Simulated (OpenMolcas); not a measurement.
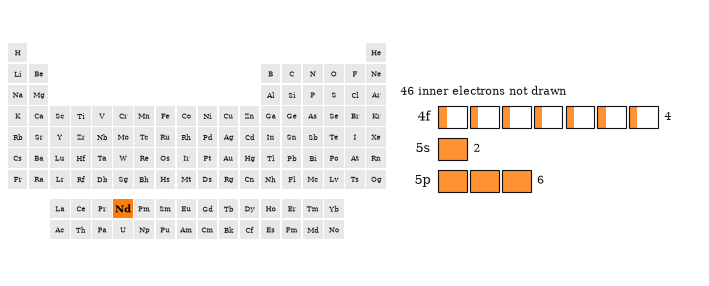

Fig. 1: Left, the place of neodymium in the periodic table; right, the outer shells of the leading configuration of the lowest level: a box for each of the 2l + 1 orbitals, shaded by the share of the shell that is filled, with the electron count at the right.

## Multiconfigurational calculation: Nd²⁺ (part 1 of 2)

- system: Nd²⁺, among 8 point charges of −2 e at 2.53 Å, cube (Oh), whose field is part of the energies.
- method: state-averaged CASSCF, active space 4 electrons in the shell 4f, basis ANO-RCC-VDZP, DKH2 scalar Hamiltonian, spin-orbit coupling by RASSI with atomic mean-field integrals (OpenMolcas)

### Input
```
&GATEWAY
Coord
1

Nd 0.0 0.0 0.0
Basis=ANO-RCC-VDZP
Group=XYZ
NoMove
AngMom=0.0 0.0 0.0
AMFI
XField
4 Angstrom 0
1.460696 1.460696 1.460696 -2.000000
1.460696 1.460696 -1.460696 -2.000000
1.460696 -1.460696 1.460696 -2.000000
1.460696 -1.460696 -1.460696 -2.000000
&SEWARD
&RASSCF
FileOrb=start.orb
Symmetry=1
Spin=5
nActEl=4 0 0
Inactive=15 12
Ras2=0 7
CIRoot=35 35 1
SDav=35
CIMx=300
Iter=120 100
PrWF=0.3
OrbListing=Nothing
MaxOrb=0
SupSym
0
1
14 13 14 15 16 17 18 19 26 27 28 29 30 31 32
>>> COPY $Project.JobIph JOB001
&RASSCF
FileOrb=start.orb
Symmetry=1
Spin=3
nActEl=4 0 0
Inactive=15 12
Ras2=0 7
CIRoot=162 162 1
SDav=210
CIMx=300
Iter=120 100
PrWF=0.3
OrbListing=Nothing
MaxOrb=0
CIOnly
SupSym
0
1
14 13 14 15 16 17 18 19 26 27 28 29 30 31 32
>>> COPY $Project.JobIph JOB002
&RASSCF
FileOrb=start.orb
Symmetry=1
Spin=1
nActEl=4 0 0
Inactive=15 12
Ras2=0 7
CIRoot=162 162 1
SDav=196
CIMx=300
Iter=120 100
PrWF=0.3
OrbListing=Nothing
MaxOrb=0
CIOnly
SupSym
0
1
14 13 14 15 16 17 18 19 26 27 28 29 30 31 32
>>> COPY $Project.JobIph JOB003
&RASSI
NrOfJobIphs=3 33 106 31
1 2 3 4 5 6 7 8 9 10 11 12 13 14 15 16 17 18 19 20 21 22 23 24 25 26 27
28 29 30 31 32 33
1 2 3 4 5 6 7 8 9 10 11 12 13 14 15 16 17 18 19 20 21 22 23 24 25 26 27
28 29 30 31 32 33 34 35 36 37 38 39 40 41 42 43 44 45 46 47 48 49 50 51
52 53 54 55 56 57 58 59 60 61 62 63 64 65 66 67 68 69 70 71 72 73 74 75
76 77 78 79 80 81 82 83 84 85 86 87 88 89 90 91 92 93 94 95 96 97 98 99
100 101 102 103 104 105 106
1 2 3 4 5 6 7 8 9 10 11 12 13 14 15 16 17 18 19 20 21 22 23 24 25 26 27
28 29 30 31
IphNames
JOB001
JOB002
JOB003
EJob
SpinOrbit
DIPRint=1.0
SOCoupling=1000.0
Subsets=2
Property=9
'ANGMOM' 1 'ANGMOM' 2 'ANGMOM' 3 'MLTPL  1' 1 'MLTPL  1' 2 'MLTPL  1' 3
'AMFI' 1 'AMFI' 2 'AMFI' 3
SOProperty=3
'ANGMOM' 1 'ANGMOM' 2 'ANGMOM' 3
```

The file start.orb holds starting orbitals from an earlier step. A driver script formed the levels outside the program, from RASSI's spin-orbit matrix and the active-space energies, averaged over the components of each term or state.

Hardware: 1 thread of Arm Neoverse V2, 24 GiB of memory available, shared host.

Launched with:
```bash
OMP_NUM_THREADS=1 MOLCAS_MEM=2252 MOLCAS_PROJECT=a pymolcas a.inp > a.log  # once for each step of the input, in one work folder
```

### Log (extracts)
```
--- SEWARD ---
Basis set label: ND.ANO-RCC...7S6P4D2F1G.

      Electronic valence basis set:
      ------------------
      Associated Effective Charge  60.000000 au
      Associated Actual Charge     60.000000 au
      Nuclear Model: Point charge

      Shell  nPrim  nBasis  Cartesian Spherical Contaminant
         s      25       7        X
         p      22       6        X
         d      15       4                 X
         f      11       2                 X
         g       4       1                 X
                  Relativistic Douglas-Kroll-Hess integrals:
                    - DKH order of Hamiltonian: 2
                    - DKH order of Properties : 0
                  Atomic mean-field integrals
--- RASSCF ---
Wave function specifications:
      -----------------------------

      Number of closed shell electrons          54
      Number of electrons in active shells       4
      Max number of holes in RAS1 space          0
      Max nr of electrons in RAS3 space          0
      Number of inactive orbitals               27
      Number of active orbitals                  7
      Number of secondary orbitals              34
      Spin quantum number                      2.0
      State symmetry                             1
Orbital specifications:
      -----------------------

      Symmetry species                           1   2
                                                ag  au
      Frozen orbitals                            0   0
      Inactive orbitals                         15  12
      Active orbitals                            0   7
      RAS1 orbitals                              0   0
      RAS2 orbitals                              0   7
      RAS3 orbitals                              0   0
      Secondary orbitals                        21  13
      Deleted orbitals                           0   0
      Number of basis functions                 36  32
      Number of CSFs                            35
      Number of root(s) required                35
      Iter CI   SX   CI       RASSCF       Energy    max ROT     max BLB   max BLB  Level Ln srch  Step   QN
          iter iter root      energy       change     param      element    value   shift minimum  type update
 Nr of preliminary CI iterations:   1
      Total energies have been shifted. Add                -9000.00 au
        1   1    9    0  -622.09343540    0.00E+00   6.01E-02   14  27 1  4.31E-02*  0.00   0.00    SX    NO
        2   1    9    0  -622.09365347   -2.18E-04* -5.17E-02   10  23 1 -5.37E-02*  0.00   0.00    SX    NO
        3   1    9    0  -622.09496992   -1.32E-03*  5.06E-02   12  25 1  5.01E-02*  0.00   0.00    SX    NO
        4   1    9    0  -622.09455971    4.10E-04* -4.94E-02   10  23 1 -5.00E-02*  0.00   0.00    SX    NO
        5   1    9    0  -622.09567366   -1.11E-03*  3.82E-02   10  23 1  4.79E-02*  0.00   0.52    SX   YES
        6   1    9    0  -622.10026073   -4.59E-03* -1.29E-02   10  23 1 -2.76E-02*  0.00   0.63    QN   YES
        7   1    8    0  -622.10284976   -2.59E-03* -1.95E-03   10  23 1 -2.62E-03*  0.00   1.13    QN   YES
        8   1    7    0  -622.10288322   -3.35E-05*  6.67E-05   12  25 2  1.65E-04*  0.00   0.98    QN   YES
        9   1    6    0  -622.10288327   -5.26E-08* -2.04E-05   11  24 2  2.54E-05   0.00   1.15    QN   YES
       10   1    5    0  -622.10288327   -2.15E-09  -4.80E-06   11  21 2  4.80E-06   0.00   1.15    QN   YES
      Convergence after 10 iterations
       11   1    5    0  -622.10288327   -1.09E-10  -4.80E-06   10  20 2  1.43E-06   0.00   1.15    QN   YES
      Natural orbitals and occupation numbers for root  1
      sym 2:   0.916765   0.254817   0.805507   0.541766   0.493101   0.647506   0.340538
      Natural orbitals and occupation numbers for root  2
      sym 2:   0.861512   0.254817   0.498551   0.740114   0.616068   0.275967   0.752973
      Natural orbitals and occupation numbers for root  3
      sym 2:   0.911276   0.098918   0.964792   0.715878   0.304928   0.644231   0.359976
::    RASSCF root number  1 Total energy:  -9622.16517490
::    RASSCF root number  2 Total energy:  -9622.16517490
::    RASSCF root number  3 Total energy:  -9622.16512591
::    RASSCF root number  4 Total energy:  -9622.16512591
::    RASSCF root number  5 Total energy:  -9622.16512591
::    RASSCF root number  6 Total energy:  -9622.16292156
::    RASSCF root number  7 Total energy:  -9622.16290075
::    RASSCF root number  8 Total energy:  -9622.16290075
::    RASSCF root number  9 Total energy:  -9622.16290075
::    RASSCF root number 10 Total energy:  -9622.16266164
::    RASSCF root number 11 Total energy:  -9622.16266164
::    RASSCF root number 12 Total energy:  -9622.16266164
::    RASSCF root number 13 Total energy:  -9622.16228354
::    RASSCF root number 14 Total energy:  -9622.10366689
::    RASSCF root number 15 Total energy:  -9622.10366689
::    RASSCF root number 16 Total energy:  -9622.10366689
::    RASSCF root number 17 Total energy:  -9622.10307409
::    RASSCF root number 18 Total energy:  -9622.10290409
::    RASSCF root number 19 Total energy:  -9622.10290409
::    RASSCF root number 20 Total energy:  -9622.10290409
::    RASSCF root number 21 Total energy:  -9622.10053291
::    RASSCF root number 22 Total energy:  -9622.07079121
::    RASSCF root number 23 Total energy:  -9622.07079121
::    RASSCF root number 24 Total energy:  -9622.07079121
::    RASSCF root number 25 Total energy:  -9622.06720659
::    RASSCF root number 26 Total energy:  -9622.06720659
::    RASSCF root number 27 Total energy:  -9622.06672638
::    RASSCF root number 28 Total energy:  -9622.06672638
::    RASSCF root number 29 Total energy:  -9622.06672638
::    RASSCF root number 30 Total energy:  -9622.06597319
--- RASSCF ---
Wave function specifications:
      -----------------------------

      Number of closed shell electrons          54
      Number of electrons in active shells       4
      Max number of holes in RAS1 space          0
      Max nr of electrons in RAS3 space          0
      Number of inactive orbitals               27
      Number of active orbitals                  7
      Number of secondary orbitals              34
      Spin quantum number                      1.0
      State symmetry                             1
Orbital specifications:
      -----------------------

      Symmetry species                           1   2
                                                ag  au
      Frozen orbitals                            0   0
      Inactive orbitals                         15  12
      Active orbitals                            0   7
      RAS1 orbitals                              0   0
      RAS2 orbitals                              0   7
      RAS3 orbitals                              0   0
      Secondary orbitals                        21  13
      Deleted orbitals                           0   0
      Number of basis functions                 36  32
      Number of CSFs                           210
      Number of root(s) required               162
      Iter CI   SX   CI       RASSCF       Energy    max ROT     max BLB   max BLB  Level Ln srch  Step   QN
          iter iter root      energy       change     param      element    value   shift minimum  type update
 Nr of preliminary CI iterations:   1
        1   1    0    0 -9622.02088140    0.00E+00   0.00E+00   15  28 2 -5.50E-03*  0.00   0.00    SX    NO
      Natural orbitals and occupation numbers for root  1
      sym 2:   0.590970   0.524277   0.581203   0.536574   0.593904   0.568549   0.604524
      Natural orbitals and occupation numbers for root  2
      sym 2:   0.573942   0.524277   0.597464   0.614563   0.547713   0.580859   0.561183
      Natural orbitals and occupation numbers for root  3
      sym 2:   0.602947   0.527602   0.569466   0.593456   0.575659   0.567814   0.563056
::    RASSCF root number  1 Total energy:  -9622.09191960
::    RASSCF root number  2 Total energy:  -9622.09191960
::    RASSCF root number  3 Total energy:  -9622.09191910
::    RASSCF root number  4 Total energy:  -9622.09191910
::    RASSCF root number  5 Total energy:  -9622.09191910
::    RASSCF root number  6 Total energy:  -9622.09191318
::    RASSCF root number  7 Total energy:  -9622.09191318
::    RASSCF root number  8 Total energy:  -9622.09191318
::    RASSCF root number  9 Total energy:  -9622.09190077
::    RASSCF root number 10 Total energy:  -9622.09188215
::    RASSCF root number 11 Total energy:  -9622.09188215
::    RASSCF root number 12 Total energy:  -9622.09188215
::    RASSCF root number 13 Total energy:  -9622.09181418
::    RASSCF root number 14 Total energy:  -9622.09181418
::    RASSCF root number 15 Total energy:  -9622.09181418
::    RASSCF root number 16 Total energy:  -9622.07338520
::    RASSCF root number 17 Total energy:  -9622.07338520
::    RASSCF root number 18 Total energy:  -9622.07338520
::    RASSCF root number 19 Total energy:  -9622.07232059
::    RASSCF root number 20 Total energy:  -9622.07232059
::    RASSCF root number 21 Total energy:  -9622.07232059
::    RASSCF root number 22 Total energy:  -9622.07134864
::    RASSCF root number 23 Total energy:  -9622.07134864
::    RASSCF root number 24 Total energy:  -9622.07063585
::    RASSCF root number 25 Total energy:  -9622.07063585
::    RASSCF root number 26 Total energy:  -9622.07063585
::    RASSCF root number 27 Total energy:  -9622.06566168
::    RASSCF root number 28 Total energy:  -9622.06485842
::    RASSCF root number 29 Total energy:  -9622.06485842
::    RASSCF root number 30 Total energy:  -9622.06485842
--- RASSCF ---
Wave function specifications:
      -----------------------------

      Number of closed shell electrons          54
      Number of electrons in active shells       4
      Max number of holes in RAS1 space          0
      Max nr of electrons in RAS3 space          0
      Number of inactive orbitals               27
      Number of active orbitals                  7
      Number of secondary orbitals              34
      Spin quantum number                      0.0
      State symmetry                             1
Orbital specifications:
      -----------------------

      Symmetry species                           1   2
                                                ag  au
      Frozen orbitals                            0   0
      Inactive orbitals                         15  12
      Active orbitals                            0   7
      RAS1 orbitals                              0   0
      RAS2 orbitals                              0   7
      RAS3 orbitals                              0   0
      Secondary orbitals                        21  13
      Deleted orbitals                           0   0
      Number of basis functions                 36  32
      Number of CSFs                           196
      Number of root(s) required               162
      Iter CI   SX   CI       RASSCF       Energy    max ROT     max BLB   max BLB  Level Ln srch  Step   QN
          iter iter root      energy       change     param      element    value   shift minimum  type update
 Nr of preliminary CI iterations:   1
        1   1    0    0 -9621.95988659    0.00E+00   0.00E+00   15  28 2 -9.55E-03*  0.00   0.00    SX    NO
      Natural orbitals and occupation numbers for root  1
      sym 2:   0.747313   0.258449   0.893639   0.325700   0.681232   0.726147   0.367519
      Natural orbitals and occupation numbers for root  2
      sym 2:   0.834003   0.258449   0.681229   0.853819   0.588701   0.238267   0.545532
      Natural orbitals and occupation numbers for root  3
      sym 2:   0.856374   0.277653   0.839390   0.205258   0.720059   0.517615   0.583650
::    RASSCF root number  1 Total energy:  -9622.04869465
::    RASSCF root number  2 Total energy:  -9622.04869465
::    RASSCF root number  3 Total energy:  -9622.04866616
::    RASSCF root number  4 Total energy:  -9622.04866616
::    RASSCF root number  5 Total energy:  -9622.04866616
::    RASSCF root number  6 Total energy:  -9622.04824340
::    RASSCF root number  7 Total energy:  -9622.04824340
::    RASSCF root number  8 Total energy:  -9622.04824340
::    RASSCF root number  9 Total energy:  -9622.04774964
::    RASSCF root number 10 Total energy:  -9622.04761941
::    RASSCF root number 11 Total energy:  -9622.04761941
::    RASSCF root number 12 Total energy:  -9622.04761941
::    RASSCF root number 13 Total energy:  -9622.04752290
::    RASSCF root number 14 Total energy:  -9622.04752290
::    RASSCF root number 15 Total energy:  -9622.04706163
::    RASSCF root number 16 Total energy:  -9622.04706163
::    RASSCF root number 17 Total energy:  -9622.04706163
::    RASSCF root number 18 Total energy:  -9622.03544762
::    RASSCF root number 19 Total energy:  -9622.03544762
::    RASSCF root number 20 Total energy:  -9622.03544762
::    RASSCF root number 21 Total energy:  -9622.03407279
::    RASSCF root number 22 Total energy:  -9622.03407279
::    RASSCF root number 23 Total energy:  -9622.02722542
::    RASSCF root number 24 Total energy:  -9622.02611803
::    RASSCF root number 25 Total energy:  -9622.02611803
::    RASSCF root number 26 Total energy:  -9622.02611803
::    RASSCF root number 27 Total energy:  -9622.02529531
::    RASSCF root number 28 Total energy:  -9622.02529531
::    RASSCF root number 29 Total energy:  -9622.02151869
::    RASSCF root number 30 Total energy:  -9622.02151869
```

(Continued in part 2.) Outcome of the run: converged.

Timing: the OpenMolcas run behind this took 58 s of wall time on one thread of Arm Neoverse V2. The machine was shared with other jobs, which can slow a run.
